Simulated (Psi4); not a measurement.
**N2O (nitrous oxide) at wB97X-V/cc-pVTZ**

What is the energy change on altering one bond length of N2O (nitrous oxide) at wB97X-V/cc-pVTZ? 

The calculation is run with Psi4 1.11.

3 further runs of the same task are left out: 3 set aside as unsound or not needed.

**The experiment to reproduce.**

NIST CCCBDB quotes, for the gas: dipole moment 0.17 D.

How close the calculation comes is told below.

## Step 1: The molecule

N2O: 3 atoms, total charge 0, spin state singlet. As SMILES, `N#[N+][O-]`. Geometry: relaxed at PBE0-D4/def2-TZVP.

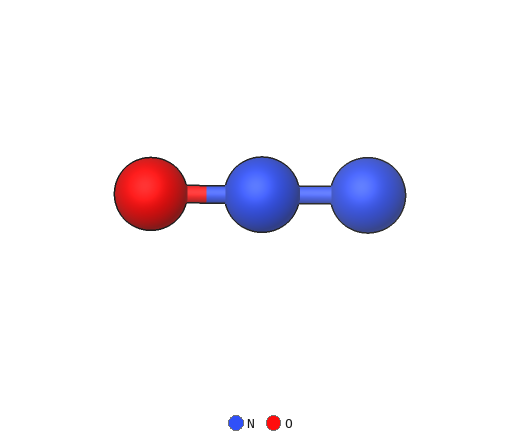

Viewed from a chosen angle; nitrogen blue, oxygen red.

## Step 2: A single-point energy at wB97X-V/cc-pVTZ

The input, input.inp:

```
memory 1.6 GB

molecule {
  N     -0.511700     1.001300    -0.167900
  N     -0.008400     0.016500    -0.002800
  O      0.520100    -1.017800     0.170700
  symmetry c1
}

set globals {
  puream               true
  e_convergence        1e-09
  d_convergence        1e-08
  scf_type             pk
  dft_radial_points    99
  dft_spherical_points 590
}

energy_value, wavefunction = energy("wb97x-v/cc-pVTZ", return_wfn=True)
print_variables()
```

Launch:

```sh
$ psi4 input.inp input.out -n 1
```

input.out:

```text
Psi4 1.11 release

   => Loading Basis Set <=

    Name: CC-PVTZ
    Role: ORBITAL
    Keyword: BASIS

         ---------------------------------------------------------
                                   SCF
                              RKS Reference
                        1 Threads,   1525 MiB Core
         ---------------------------------------------------------

  ==> Geometry <==

    Molecular point group: c1
    Full point group: C1v

    Geometry (in Angstrom), charge = 0, multiplicity = 1:

       Center              X                  Y                   Z               Mass
    ------------   -----------------  -----------------  -----------------  -----------------
         N            0.000031681980     0.000038850895     1.189253039876    14.003074004430
         N            0.000031681980     0.000038850895     0.071040206825    14.003074004430
         O           -0.000055473270    -0.000068025616    -1.103349409521    15.994914619570

  Running in c1 symmetry.

  Rotational constants: A = 391308416.38910  B =      0.42843  C =      0.42843 [cm^-1]
  Rotational constants: A = 11731131198537.65820  B =  12844.01759  C =  12844.01758 [MHz]
  Nuclear repulsion =   61.347861729966489

  Charge       = 0
  Multiplicity = 1
  Electrons    = 22
  Nalpha       = 11
  Nbeta        = 11

  ==> Algorithm <==

  SCF Algorithm Type is PK.
  DIIS enabled.
  MOM disabled.
  Fractional occupation disabled.
  Guess Type is SAD.
  Energy threshold   = 1.00e-09
  Density threshold  = 1.00e-08
  Integral threshold = 1.00e-12

  ==> Primary Basis <==

  Basis Set: CC-PVTZ
    Blend: CC-PVTZ
    Number of shells: 30
    Number of basis functions: 90
    Number of Cartesian functions: 105
    Spherical Harmonics?: true
    Max angular momentum: 3

  ==> DFT Potential <==

   => LibXC <=

    Version 7.1.2

   => Composite Functional: WB97X-V <=

    wB97X-V Hyb-GGA Exchange-Correlation Functional

    Deriv               =              1
    GGA                 =           TRUE
    Meta                =          FALSE

    Exchange Hybrid     =           TRUE
    MP2 Hybrid          =          FALSE

   => Exchange-Correlation Functionals <=

    1.0000   wB97X-V range-separated functional

   => Exact (HF) Exchange <=

    0.8330            HF,LR [omega = 0.3000]
    0.1670               HF

   => LibXC Density Thresholds  <==

    XC_HYB_GGA_XC_WB97X_V:  1.00E-14

   => VV10 Non-Local Parameters <=

    VV10 B              =     6.0000E+00
    VV10 C              =     1.0000E-02

   => Molecular Quadrature <=

    Radial Scheme          =       TREUTLER
    Pruning Scheme         =           NONE
    Nuclear Scheme         =       TREUTLER

    Blocking Scheme        =         OCTREE
    BS radius alpha        =              1
    Pruning alpha          =              1
    Radial Points          =             99
    Spherical Points       =            590
    Total Points           =         164725
    Total Blocks           =           1261
    Max Points             =            256
    Max Functions          =             90
    Weights Tolerance      =       1.00E-15

  ==> Integral Setup <==

  Using in-core PK algorithm.
   Calculation information:
      Number of atoms:                   3
      Number of AO shells:              30
      Number of primitives:             78
      Number of atomic orbitals:       105
      Number of basis functions:        90

      Integral cutoff                 1.00e-12
      Number of threads:                 1

  Performing in-core PK
  Using 25159680 doubles for integral storage.
  We computed 108311 shell quartets total.
  Whereas there are 108345 unique shell quartets.

  Computing range-separated integrals for PK
  We computed 108311 wK shell quartets total.
  Whereas there are 108345 wK unique shell quartets.

  ==> DiskJK: Disk-Based J/K Matrices <==

    J tasked:                  Yes
    K tasked:                  Yes
    wK tasked:                 Yes
    Omega:               3.000E-01
    Memory [MiB]:              753
    Schwarz Cutoff:          1E-12

  Cached 100.0% of DFT collocation blocks in 0.382 [GiB].

  Minimum eigenvalue in the overlap matrix is 6.5958279376E-04.
  Reciprocal condition number of the overlap matrix is 1.4330870046E-04.
    Using symmetric orthogonalization.

  ==> Pre-Iterations <==

  SCF Guess: Superposition of Atomic Densities via on-the-fly atomic UHF (no occupation information).

   -------------------------
    Irrep   Nso     Nmo
   -------------------------
     A         90      90
   -------------------------
    Total      90      90
   -------------------------

  ==> Iterations <==

                        Total Energy        Delta E     RMS |[F,P]|

   @RKS iter SAD:  -184.22716118152852   -1.84227e+02   0.00000e+00
   @RKS iter   1:  -184.57966157051209   -3.52500e-01   5.74978e-03 ADIIS/DIIS
   @RKS iter   2:  -184.54210016636449    3.75614e-02   6.99660e-03 ADIIS/DIIS
   @RKS iter   3:  -184.66729454527564   -1.25194e-01   8.92046e-04 ADIIS/DIIS
   @RKS iter   4:  -184.66851020745446   -1.21566e-03   5.97577e-04 ADIIS/DIIS
   @RKS iter   5:  -184.66951683220992   -1.00662e-03   6.30746e-05 DIIS
   @RKS iter   6:  -184.66953157359760   -1.47414e-05   1.68572e-05 DIIS
   @RKS iter   7:  -184.66953264562116   -1.07202e-06   3.07333e-06 DIIS
   @RKS iter   8:  -184.66953270563204   -6.00109e-08   4.39056e-07 DIIS
   @RKS iter   9:  -184.66953270680003   -1.16799e-09   7.56823e-08 DIIS
   @RKS iter  10:  -184.66953270682984   -2.98144e-11   1.54177e-08 DIIS
   @RKS iter  11:  -184.66953270683092   -1.08002e-12   1.48399e-09 DIIS
  Energy and wave function converged.

  ==> Post-Iterations <==

   Electrons on quadrature grid:
      Ntotal   =   22.0000000203 ; deviation = 2.034e-08

    Orbital Energies [Eh]
    ---------------------

    Doubly Occupied:

       1A    -19.309808     2A    -14.645639     3A    -14.506378
       4A     -1.386410     5A     -1.221844     6A     -0.719775
       7A     -0.690228     8A     -0.690228     9A     -0.592810
      10A     -0.443905    11A     -0.443905

    Virtual:

      12A      0.087984    13A      0.087984    14A      0.217835
      15A      0.376209    16A      0.486681    17A      0.486681
      18A      0.519560    19A      0.589826    20A      0.614502
      21A      0.614502    22A      0.655523    23A      0.781695
      24A      0.781695    25A      0.891099    26A      0.891099
      27A      0.985591    28A      1.035402    29A      1.202855
      30A      1.202855    31A      1.260832    32A      1.260832
      33A      1.456654    34A      1.706598    35A      1.706599
      36A      1.769111    37A      1.769111    38A      1.943882
      39A      2.273671    40A      2.333693    41A      2.333693
      42A      2.655069    43A      2.874434    44A      2.874434
      45A      3.052560    46A      3.214206    47A      3.214206
      48A      3.547151    49A      3.547152    50A      3.570709
      51A      3.668384    52A      3.668384    53A      3.753657
      54A      3.753657    55A      4.117060    56A      4.127612
      57A      4.127612    58A      4.165593    59A      4.165593
      60A      4.261770    61A      4.322649    62A      4.322649
      63A      4.352127    64A      4.352129    65A      4.582638
      66A      4.582639    67A      4.726969    68A      4.726970
      69A      4.843698    70A      5.011364    71A      5.011364
      72A      5.204631    73A      5.204631    74A      5.421641
      75A      5.813026    76A      5.813028    77A      5.959379
      78A      5.959379    79A      6.163129    80A      6.326164
      81A      6.326171    82A      6.874415    83A      6.874415
      84A      6.938047    85A      7.436970    86A      7.638229
      87A      7.638229    88A      7.923389    89A     14.168880
      90A     16.547076

    Final Occupation by Irrep:
              A
    DOCC [    11 ]
    NA   [    11 ]
    NB   [    11 ]

  @RKS Final Energy:  -184.66953270683092

   => Energetics <=

    Nuclear Repulsion Energy =             61.3478617299664890
    One-Electron Energy =                -372.0678284383986920
    Two-Electron Energy =                 141.8221429176411732
    DFT Exchange-Correlation Energy =     -15.8629433002529456
    Empirical Dispersion Energy =           0.0000000000000000
    VV10 Nonlocal Energy =                  0.0912343842130463
    Total Energy =                       -184.6695327068309211

Computation Completed

Properties will be evaluated at   0.000000,   0.000000,   0.000000 [a0]

Properties computed using the SCF density matrix

 Multipole Moments:

 ------------------------------------------------------------------------------------
     Multipole            Electronic (a.u.)      Nuclear  (a.u.)        Total (a.u.)
 ------------------------------------------------------------------------------------

 L = 1.  Multiply by 2.5417464519 to convert [e a0] to [Debye]
 Dipole X            :          0.0000257           -0.0000005            0.0000253
 Dipole Y            :          0.0000316           -0.0000006            0.0000310
 Dipole Z            :          0.0439269           -0.0089621            0.0349648
 Magnitude           :                                                    0.0349649

 ------------------------------------------------------------------------------------

	total time  =         14 seconds =       0.23 minutes

  Variable Map:
  ----------------------------------------------------------------------------
  "CURRENT ENERGY"              =>    -184.669532706831
  "CURRENT REFERENCE ENERGY"    =>    -184.669532706831
  "DD SOLVATION ENERGY"         =>       0.000000000000
  "DFT FUNCTIONAL TOTAL ENERGY" =>    -184.669532706831
  "DFT TOTAL ENERGY"            =>    -184.669532706831
  "DFT VV10 ENERGY"             =>       0.091234384213
  "DFT XC ENERGY"               =>     -15.862943300253
  "GRID ELECTRONS ALPHA"        =>      11.000000010172
  "GRID ELECTRONS BETA"         =>      11.000000010172
  "GRID ELECTRONS TOTAL"        =>      22.000000020345
  "NUCLEAR REPULSION ENERGY"    =>      61.347861729966
  "ONE-ELECTRON ENERGY"         =>    -372.067828438399
  "PCM POLARIZATION ENERGY"     =>       0.000000000000
  "PE ENERGY"                   =>       0.000000000000
  "SCF ITERATION ENERGY"        =>    -184.669532706831
  "SCF ITERATIONS"              =>      11.000000000000
  "SCF TOTAL ENERGY"            =>    -184.669532706831
  "TWO-ELECTRON ENERGY"         =>     141.822142917641
  "XC GRID RADIAL POINTS"       =>      99.000000000000
  "XC GRID SPHERICAL POINTS"    =>     590.000000000000
  "XC GRID TOTAL POINTS"        =>  164725.000000000000

  Array Variable Map:
  ----------------------------------------------------------------------------
  "CURRENT DIPOLE"              =>       0.000025282811 ... 0.034964827741 1 by 3
  "SCF DIPOLE"                  =>       0.000025282811 ... 0.034964827741 1 by 3
  "SCF TOTAL ENERGIES"          =>    -184.227161181529 ... -184.669532706831 1 by 12

    Psi4 run time: 0:00:14.54
```

It took 15 s on 1 thread of Intel Xeon 6975P-C (Granite Rapids), shared host; peak memory 0.81 GiB.

## Step 3: The distorted shape

The input, job.in:

```
memory 1.6 GB

molecule {
  0 1
  N     -1.145919     2.242498    -0.376106
  N     -0.642619     1.257698    -0.211006
  O      0.520100    -1.017800     0.170700
  symmetry c1
}

set basis cc-pVTZ
set puream true
set e_convergence 1e-09
set d_convergence 1e-08
set scf_type pk
set dft_radial_points 99
set dft_spherical_points 590

e_tot, wfn = energy('wb97x-v', return_wfn=True)
```

Launch:

```sh
$ psi4 -n 1 job.in job.out
```

job.out:

```text
Psi4 1.11 release

   => Loading Basis Set <=

    Name: CC-PVTZ
    Role: ORBITAL
    Keyword: BASIS

         ---------------------------------------------------------
                                   SCF
                              RKS Reference
                        1 Threads,   1525 MiB Core
         ---------------------------------------------------------

  ==> Geometry <==

    Molecular point group: c1
    Full point group: C1v

    Geometry (in Angstrom), charge = 0, multiplicity = 1:

       Center              X                  Y                   Z               Mass
    ------------   -----------------  -----------------  -----------------  -----------------
         N            0.000069836497     0.000085348989     1.701554308756    14.003074004430
         N            0.000069836497     0.000085348989     0.583341475705    14.003074004430
         O           -0.000122279570    -0.000149441023    -2.000358584164    15.994914619570

  Running in c1 symmetry.

  Rotational constants: A = 224642313.14784  B =      0.15422  C =      0.15422 [cm^-1]
  Rotational constants: A = 6734607122939.64160  B =   4623.33070  C =   4623.33070 [MHz]
  Nuclear repulsion =   42.663102517428712

  Charge       = 0
  Multiplicity = 1
  Electrons    = 22
  Nalpha       = 11
  Nbeta        = 11

  ==> Algorithm <==

  SCF Algorithm Type is PK.
  DIIS enabled.
  MOM disabled.
  Fractional occupation disabled.
  Guess Type is SAD.
  Energy threshold   = 1.00e-09
  Density threshold  = 1.00e-08
  Integral threshold = 1.00e-12

  ==> Primary Basis <==

  Basis Set: CC-PVTZ
    Blend: CC-PVTZ
    Number of shells: 30
    Number of basis functions: 90
    Number of Cartesian functions: 105
    Spherical Harmonics?: true
    Max angular momentum: 3

  ==> DFT Potential <==

   => LibXC <=

    Version 7.1.2

   => Composite Functional: WB97X-V <=

    wB97X-V Hyb-GGA Exchange-Correlation Functional

    Deriv               =              1
    GGA                 =           TRUE
    Meta                =          FALSE

    Exchange Hybrid     =           TRUE
    MP2 Hybrid          =          FALSE

   => Exchange-Correlation Functionals <=

    1.0000   wB97X-V range-separated functional

   => Exact (HF) Exchange <=

    0.8330            HF,LR [omega = 0.3000]
    0.1670               HF

   => LibXC Density Thresholds  <==

    XC_HYB_GGA_XC_WB97X_V:  1.00E-14

   => VV10 Non-Local Parameters <=

    VV10 B              =     6.0000E+00
    VV10 C              =     1.0000E-02

   => Molecular Quadrature <=

    Radial Scheme          =       TREUTLER
    Pruning Scheme         =           NONE
    Nuclear Scheme         =       TREUTLER

    Blocking Scheme        =         OCTREE
    BS radius alpha        =              1
    Pruning alpha          =              1
    Radial Points          =             99
    Spherical Points       =            590
    Total Points           =         165697
    Total Blocks           =           1286
    Max Points             =            256
    Max Functions          =             90
    Weights Tolerance      =       1.00E-15

  ==> Integral Setup <==

  Using in-core PK algorithm.
   Calculation information:
      Number of atoms:                   3
      Number of AO shells:              30
      Number of primitives:             78
      Number of atomic orbitals:       105
      Number of basis functions:        90

      Integral cutoff                 1.00e-12
      Number of threads:                 1

  Performing in-core PK
  Using 25159680 doubles for integral storage.
  We computed 96624 shell quartets total.
  Whereas there are 108345 unique shell quartets.

  Computing range-separated integrals for PK
  We computed 96624 wK shell quartets total.
  Whereas there are 108345 wK unique shell quartets.

  ==> DiskJK: Disk-Based J/K Matrices <==

    J tasked:                  Yes
    K tasked:                  Yes
    wK tasked:                 Yes
    Omega:               3.000E-01
    Memory [MiB]:              815
    Schwarz Cutoff:          1E-12

  Cached 100.0% of DFT collocation blocks in 0.321 [GiB].

  Minimum eigenvalue in the overlap matrix is 8.9717110658E-04.
  Reciprocal condition number of the overlap matrix is 2.2127907822E-04.
    Using symmetric orthogonalization.

  ==> Pre-Iterations <==

  SCF Guess: Superposition of Atomic Densities via on-the-fly atomic UHF (no occupation information).

   -------------------------
    Irrep   Nso     Nmo
   -------------------------
     A         90      90
   -------------------------
    Total      90      90
   -------------------------

  ==> Iterations <==

                        Total Energy        Delta E     RMS |[F,P]|

   @RKS iter SAD:  -183.20798508683040   -1.83208e+02   0.00000e+00
   @RKS iter   1:  -184.45263123172830   -1.24465e+00   3.00728e-03 ADIIS/DIIS
   @RKS iter   2:  -184.48547663333159   -3.28454e-02   2.56257e-03 ADIIS/DIIS
   @RKS iter   3:  -184.50309456995902   -1.76179e-02   7.20229e-04 ADIIS/DIIS
   @RKS iter   4:  -184.50450776778152   -1.41320e-03   6.28533e-04 ADIIS/DIIS
   @RKS iter   5:  -184.50587902022775   -1.37125e-03   6.23867e-05 DIIS
   @RKS iter   6:  -184.50597376310179   -9.47429e-05   1.13938e-05 DIIS
   @RKS iter   7:  -184.50597651779731   -2.75470e-06   3.34061e-06 DIIS
   @RKS iter   8:  -184.50597658800015   -7.02028e-08   5.62453e-07 DIIS
   @RKS iter   9:  -184.50597659006127   -2.06111e-09   5.98427e-08 DIIS
   @RKS iter  10:  -184.50597659011027   -4.89990e-11   1.77539e-08 DIIS
   @RKS iter  11:  -184.50597659011152   -1.25056e-12   2.82623e-09 DIIS
  Energy and wave function converged.

  ==> Post-Iterations <==

   Electrons on quadrature grid:
      Ntotal   =   21.9999999514 ; deviation = -4.861e-08

    Orbital Energies [Eh]
    ---------------------

    Doubly Occupied:

       1A    -19.347053     2A    -14.537624     3A    -14.534458
       4A     -1.258110     5A     -1.060346     6A     -0.694707
       7A     -0.584029     8A     -0.584029     9A     -0.559631
      10A     -0.464364    11A     -0.464364

    Virtual:

      12A     -0.148535    13A      0.055953    14A      0.055953
      15A      0.405372    16A      0.484180    17A      0.484180
      18A      0.530711    19A      0.581388    20A      0.602022
      21A      0.602022    22A      0.703435    23A      0.728840
      24A      0.728840    25A      0.770254    26A      0.929184
      27A      0.929184    28A      0.975421    29A      1.163532
      30A      1.181075    31A      1.181075    32A      1.359323
      33A      1.359323    34A      1.550822    35A      1.550822
      36A      1.572824    37A      1.572827    38A      1.665011
      39A      1.776720    40A      1.776720    41A      1.801216
      42A      2.023119    43A      2.865656    44A      2.865656
      45A      3.115479    46A      3.190633    47A      3.190633
      48A      3.503404    49A      3.551410    50A      3.551412
      51A      3.648225    52A      3.648225    53A      3.706499
      54A      3.706499    55A      3.719122    56A      3.719122
      57A      3.739848    58A      4.048223    59A      4.157848
      60A      4.157848    61A      4.446539    62A      4.446541
      63A      4.578277    64A      4.578278    65A      4.594104
      66A      4.594104    67A      4.679727    68A      4.964651
      69A      4.964655    70A      5.063152    71A      5.063152
      72A      5.137374    73A      5.157316    74A      5.157316
      75A      5.174488    76A      5.174514    77A      5.223063
      78A      5.223063    79A      5.285676    80A      5.734248
      81A      6.212422    82A      6.212422    83A      6.256243
      84A      6.256246    85A      6.285492    86A      6.420135
      87A      6.420135    88A      6.455505    89A      7.467084
      90A     15.473845

    Final Occupation by Irrep:
              A
    DOCC [    11 ]
    NA   [    11 ]
    NB   [    11 ]

  @RKS Final Energy:  -184.50597659011152

   => Energetics <=

    Nuclear Repulsion Energy =             42.6631025174287117
    One-Electron Energy =                -335.6071597459552436
    Two-Electron Energy =                 124.0142234958066467
    DFT Exchange-Correlation Energy =     -15.6694507359348858
    Empirical Dispersion Energy =           0.0000000000000000
    VV10 Nonlocal Energy =                  0.0933078785432275
    Total Energy =                       -184.5059765901115156

Computation Completed

Properties will be evaluated at   0.000000,   0.000000,   0.000000 [a0]

Properties computed using the SCF density matrix

 Multipole Moments:

 ------------------------------------------------------------------------------------
     Multipole            Electronic (a.u.)      Nuclear  (a.u.)        Total (a.u.)
 ------------------------------------------------------------------------------------

 L = 1.  Multiply by 2.5417464519 to convert [e a0] to [Debye]
 Dipole X            :          0.0000136           -0.0000010            0.0000126
 Dipole Y            :          0.0000167           -0.0000012            0.0000154
 Dipole Z            :          0.2254946           -0.0162482            0.2092464
 Magnitude           :                                                    0.2092464

 ------------------------------------------------------------------------------------

	total time  =         14 seconds =       0.23 minutes

    Psi4 run time: 0:00:14.20
```

It took 15 s on 1 thread of Intel Xeon 6975P-C (Granite Rapids), shared host; peak memory 0.74 GiB.

## Step 4: Results

Level: wB97X-V/cc-pVTZ.

| quantity | value |
| --- | --- |
| first shape: total energy | -184.66953 Eh |
| first shape: dipole moment | 0.09 D |
| first shape: HOMO energy | -12.08 eV |
| first shape: LUMO energy | 2.39 eV |
| first shape: HOMO–LUMO gap | 14.47 eV |
| distorted shape: total energy | -184.50598 Eh |
| distorted shape: dipole moment | 0.53 D |
| distorted shape: HOMO energy | -12.64 eV |
| distorted shape: LUMO energy | -4.04 eV |
| distorted shape: HOMO–LUMO gap | 8.59 eV |
| energy change with the N2–O3 bond stretched from 1.174 to 2.584 Å | 4.451 eV |

With the N2–O3 bond stretched from 1.174 to 2.584 Å the energy rises by 4.45 eV (429 kJ/mol). The first shape isn't relaxed at this level, so the change isn't measured from a minimum. A restricted reference can't describe the breaking bond well at this length. The measured dipole moment is 0.17 D (NIST CCCBDB); the computed value is 0.08 D (48 %) too low.
